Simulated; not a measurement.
# Infrared lines of CsCl

CsCl in the cubic space group Pm3̄m; a = 3.968 Å. Zone-centre modes computed with LDA by linear response (a plane-wave cutoff of 653 eV and 6 × 6 × 6 k-points), at the computed lattice constants. Each line is drawn with a width of 4 cm⁻¹, chosen for the plot; the lines are those of transverse modes, and the longitudinal ones of polar modes lie higher.

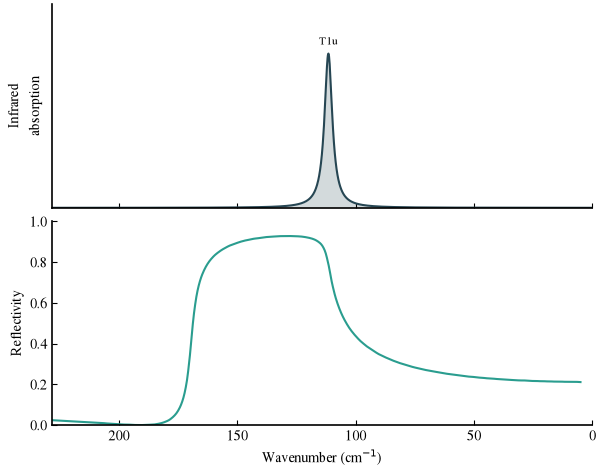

With two atoms in the primitive cell there are 3 optical modes. The two transverse ones lie at 111.5 cm⁻¹; the longitudinal one is lifted by its electric field. No mode appears in both spectra, as must be in a crystal with inversion symmetry. The vibrations raise the dielectric constant from 3.16 (electrons alone) to 7.30. By the Lyddane–Sachs–Teller relation the longitudinal partner of the single infrared mode then lies at 169 cm⁻¹. More than 80 % of the light is reflected from about 110 to 160 cm⁻¹: the reststrahlen band. The reflectivity treats each mode as an oscillator whose damping is assumed to be 2 % of its frequency.

Cost of the run (DFPT phonons and Raman tensors, LDA, CsCl, 2 atoms, k-mesh 6×6×6, cutoff 653.1 eV): 1.9 min of wall time on 2 threads of Arm Neoverse N1, shared host.
